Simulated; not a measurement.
# NiS: spin-wave dispersion

NiS, hexagonal, space group P6₃/mmc (No. 194), a = 3.425 Å and c = 5.340 Å. Magnons computed with LDA with a Hubbard term (U − J = 4.8 eV on Ni, a chosen value on which the result depends), from exchange couplings between the atomic moments.

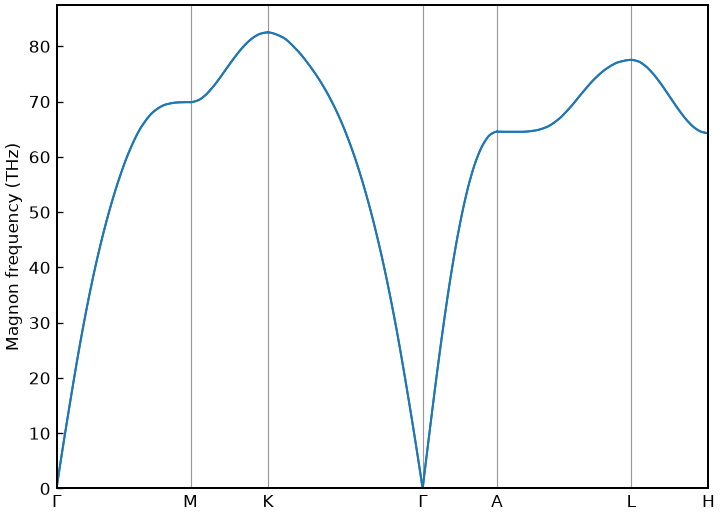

The order computed is antiferromagnetic, with moments of 1.12 μB on Ni. It is the lowest of the few orders that were tried for this material, which needn't be the order found in nature. Two branches, one for each magnetic atom of the cell and coinciding, reach up to 82.53 THz, at K. From Γ towards M the energy starts out roughly in proportion to the wavevector, as it should in an antiferromagnet. Spin–orbit coupling, which would open a small gap at Γ, is left out.

Measured cost: 23 min on 2 threads of Arm Neoverse V1, shared host (SCF, exchange couplings and bands, from a saved state, LDA+U, spin-polarised, NiS, 4 atoms, k-mesh 10×10×6, cutoff 420 eV). The earlier runs whose files it reads are not counted.
